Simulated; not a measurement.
# Band structures of TiS₂, ZrS₂ and HfS₂

TiS₂, ZrS₂ and HfS₂ in single layers of one structure, each computed with PBE. They differ in one element alone, Ti, Zr and Hf, which stand in one column of the periodic table. Each panel has its zero at its own valence-band top.

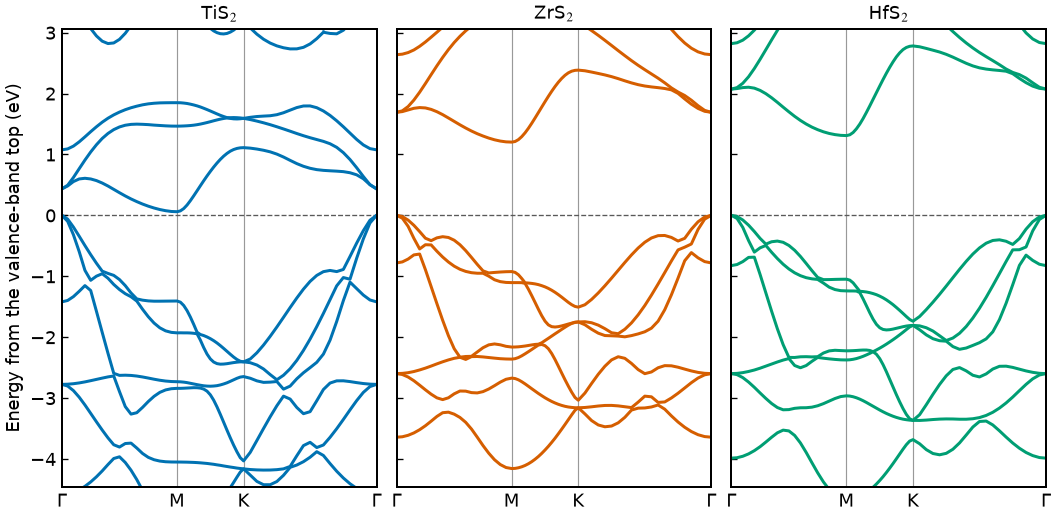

| compound | a (Å) | gap on the path (eV) | kind | valence top | conduction bottom |
| --- | --- | --- | --- | --- | --- |
| TiS₂ | 3.41 | 0.06 | indirect | Γ | M |
| ZrS₂ | 3.69 | 1.20 | indirect | Γ | M |
| HfS₂ | 3.65 | 1.31 | indirect | Γ | M |

From TiS₂ to HfS₂ the gap rises at each step, from 0.06 to 1.31 eV. All three gaps are indirect on this path. Spin–orbit coupling is left out, which matters most for the heaviest of them.

Wall times of the underlying runs (SCF and bands, PBE, 3 atoms, cutoff 420 eV), on shared hosts:

| formula | k-mesh | hardware | wall time |
| --- | --- | --- | --- |
| TiS2 | 9×9×1 | 4 threads of AMD EPYC 9R45 (Zen 5) | 0.63 s |
| ZrS2 | 8×8×1 | 4 threads of Intel Xeon 6975P-C (Granite Rapids) | 1.5 s |
| HfS2 | 8×8×1 | 4 threads of Arm Neoverse V2 | 2.5 s |
